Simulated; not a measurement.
Geometry relaxation, with input and output: Si$_{3}$C$_{4}$ (part 1 of 4)

The run: geometry relaxation of Si$_{3}$C$_{4}$ (slab, 7 atoms in the cell). Method and program: DFT PBE, scalar-relativistic, plane waves, PAW, PAW set soft_1, spin-polarised.

The structure derives from an entry of the Crystallography Open Database. The input holds or restrains some coordinates. Figures and captions count atoms from 1; the log counts them from 0 in places.

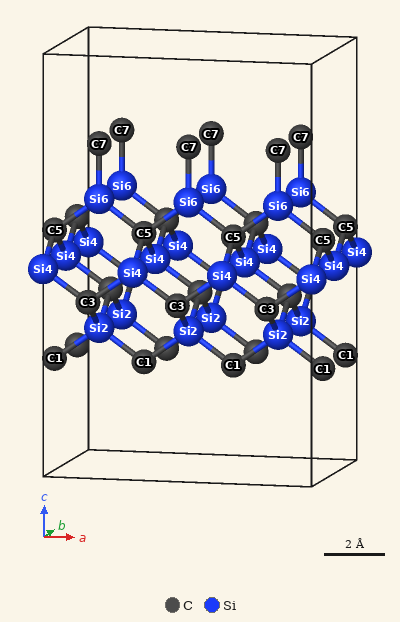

The structure as given in the input (ball-and-stick view of the 3 × 2 repeat of the cell, with the vacuum cut short, seen slightly off an axis; atoms are numbered from 1 in the order of the input).

## Input
```yaml
crystal:
  lattice:
    - [3.0967390168, 0.0, 0.0]
    - [0.0, 3.0967390168, 0.0]
    - [0.0, 0.0, 20.9699133985]
  atoms:
    - { symbol: C, position: [0.0, 0.5, 0.1907494764] }
    - { symbol: Si, position: [0.5, 0.5, 0.2429605923] }
    - { symbol: C, position: [0.5, 0.0, 0.2951717082] }
    - { symbol: Si, position: [0.0, 0.0, 0.3461922397] }
    - { symbol: C, position: [0.0, 0.5, 0.3986724483] }
    - { symbol: Si, position: [0.5, 0.5, 0.4515952555] }
    - { symbol: C, position: [0.5, 0.5, 0.5412475094], spin: 2.0 }
basis:
  ecutwfc: 420
kpoints:
  mp_grid: { grid: [9, 9, 1] }
hamiltonian:
  xc: pbe
  pseudopotentials: { kind: paw, paw: { folder: soft_1 } }
scf:
  occupations: { method: gaussian, width: 0.05 }
output:
  forces: true
  eigenvalues: true
  populations: true
magnetization:
  spin_polarized: true
relax:
  adjacent_minimum: "off"
  f_tol: 0.025
  max_steps: 16
  constraints: [{ sites: [0, 1, 2, 3, 4, 5] }, { sites: [6], fix: xy }]
efield:
  axis: 3
  dipole_correction: true
  ramp_width: 0.04
```

Run as:
```bash
dft run input.yaml --threads 1 --pin off --max-ram 3072MiB --backend cpu --events-out ev --progress --plain --runs-dir out
```

## Log
```
Engine: dft, x86_64-unknown-linux-gnu
Pseudopotentials: kind: paw
Pseudopotential: C, paw, valence charge 4, recommended cutoff 420 eV (normal), [file]
Pseudopotential: Si, paw, valence charge 4, recommended cutoff 420 eV (normal), [file]
Functional definition: PBE
  parameter kappa = 0.804
  parameter beta = 0.06672455060314922
  exchange = pbe_x(kappa = kappa, mu = beta*pi^2/3)
  correlation = pbe_c(beta = beta)
Crystal: 7 atoms, lattice volume = 201.097 Å³
Basis set: ecut = 420 eV, 3975 PW (Γ), exchange–correlation on 48×48×288 points (8 copies of the dense FFT grid, shifted against one another)
Bands: 22, of which v1, the nominal top of the filled ones, is band 14 counted from 1 (13 counted from 0)
Symmetry: 4 space group operations
k-points: 25 of 81
Non-local potential: C, projectors of the file, l = 0: 2, l = 1: 2, l = 2: 1
Non-local potential: Si, projectors of the file, l = 0: 2, l = 1: 2, l = 2: 1
PAW form: soft (Blöchl's): semilocal exchange-correlation on the pseudo side does not see the compensation charge
PAW one-centre angular grid: C, 110 points (default); XC on 64 Gauss nodes
PAW one-centre angular grid: Si, 110 points (default); XC on 64 Gauss nodes
Initial density: superposition of atomic densities (neutral atoms: chi_scale 0, normalization atom)
Starting moments: Σ|m| = 2 μB on 1 of 7 sites
Initial wavefunctions: pseudopotential atomic-orbital guess
Functional: x = pbe(κ = 0.804, μ = 0.2195149727645171), c = pbe(β = 0.06672455060314922)
```

The PBE relaxation behind this (7 atoms in its input) took 3.2 min of wall time on one thread of Intel Xeon Platinum 8259CL (Skylake/Cascade Lake), with a peak memory of 0.56 GiB. The host was shared, so the time is rough. The program was a development build.
